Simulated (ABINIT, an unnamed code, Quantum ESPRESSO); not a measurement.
# W: phonons from Quantum ESPRESSO, the unnamed code and ABINIT

Tungsten (W, space group Im3̄m, No. 229), a = 3.183 Å. All runs use PBE.

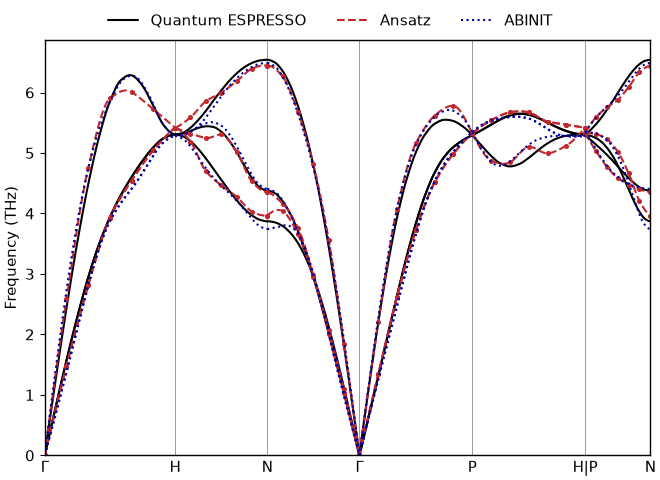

The largest difference at the labelled points that lie on all the meshes is 0.22 THz, at N between the unnamed code and ABINIT: 3.4 % of the highest frequency. Besides the program, at least the pseudopotentials, the smearing, the cutoffs, the k-point meshes and the mesh or supercell behind the force constants differ between the runs. At points that aren't on all the meshes interpolation adds differences of its own.

Values given without a source come from calculations.

Wall times in the study that this comes from, which may hold more runs than are used here (PBE, W, 1 atom), on shared hosts:

| program | run | k-mesh | cutoff | q-mesh | dense mesh | hardware | wall time |
| --- | --- | --- | --- | --- | --- | --- | --- |
| unnamed code | DFPT phonons and electron-phonon coupling | 24×24×24 | 420 eV | 8×8×8 | 44×44×44 | 1 × NVIDIA GB200 (shared by up to 2 runs) with 16 threads of Arm Neoverse V2 | 5.2 min |

Each time is that of one step. Some steps read the files of earlier runs, which need not all be listed here.

[This study's Quantum ESPRESSO runs used version 7.5.]
